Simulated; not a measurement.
# Formation energy of H_Al in AlH₃

H on an Al site (H_Al) in AlH₃ (R3̄c), in a supercell of 64 atoms. The total energies were computed with r²SCAN, at geometries from LDA. Zero on the horizontal axis is the valence edge.

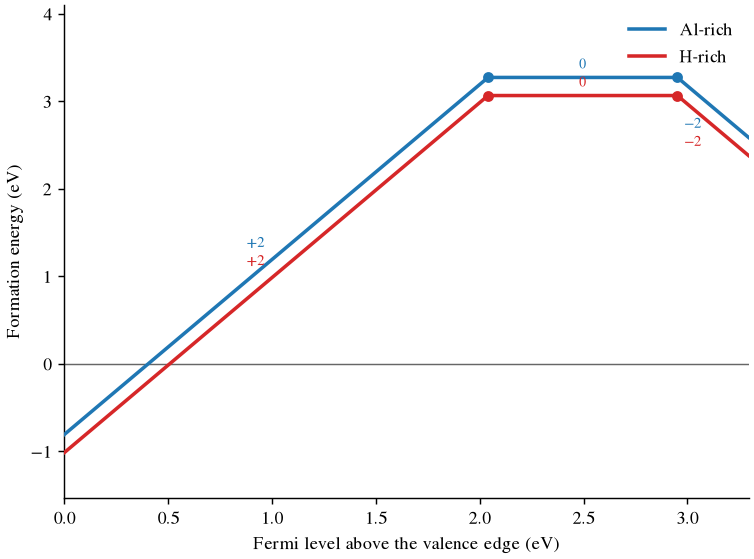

From the valence edge to the conduction edge the lowest charge state goes +2 → 0 → −2. The transition levels are ε(+2/0) = 2.04 eV and ε(0/−2) = 2.95 eV, counted from the valence edge. +1 is never the lowest state: the defect goes from +2 straight to 0, which is called negative-U behaviour. −1 is never the lowest state: the defect goes from 0 straight to −2, which is called negative-U behaviour. Going from Al-rich to H-rich conditions lowers all formation energies by 0.21 eV and leaves the transition levels where they are. Under Al-rich and H-rich conditions the energy falls below zero for some positions of the Fermi level, where the crystal would take up the defect by itself. Each limit is set by that element alone; where another compound of these elements is stable, the true range is narrower. Charge states from +2 to −2 were run. The corrections for finite cell size reach 1.56 eV. The gap is 3.29 eV in r²SCAN, as a rule still less than the measured one. Whether AlH₃ takes this structure at room conditions isn't tested here.

Wall times in the study that this comes from, which may hold more runs than are used here, all on 2 threads of Arm Neoverse V2, shared host:

| run | level | formula | atoms | charge | k-mesh | cutoff | wall time |
| --- | --- | --- | --- | --- | --- | --- | --- |
| SCF | r2SCAN | Al15H49 | 64 | -2 | 1×1×1 | 500 eV | 7.7 s |
| SCF | r2SCAN, spin-polarised | Al15H49 | 64 | -1 | 1×1×1 | 500 eV | 29 s |
| SCF | r2SCAN | Al15H49 | 64 | 0 | 1×1×1 | 500 eV | 7.7 s |
| SCF | r2SCAN, spin-polarised | Al15H49 | 64 | +1 | 1×1×1 | 500 eV | 31 s |
| SCF | r2SCAN | Al15H49 | 64 | +2 | 1×1×1 | 500 eV | 7.6 s |
| SCF and bands | r2SCAN | AlH3 | 8 | 0 | 2×2×2 | 500 eV | 5.1 s |
| place-levels (post-processing) | r2SCAN | Al15H49 | 64 | 0 | – | – | 0.22 s |

Each time is that of one step. Some steps read the files of earlier runs, which need not all be listed here.
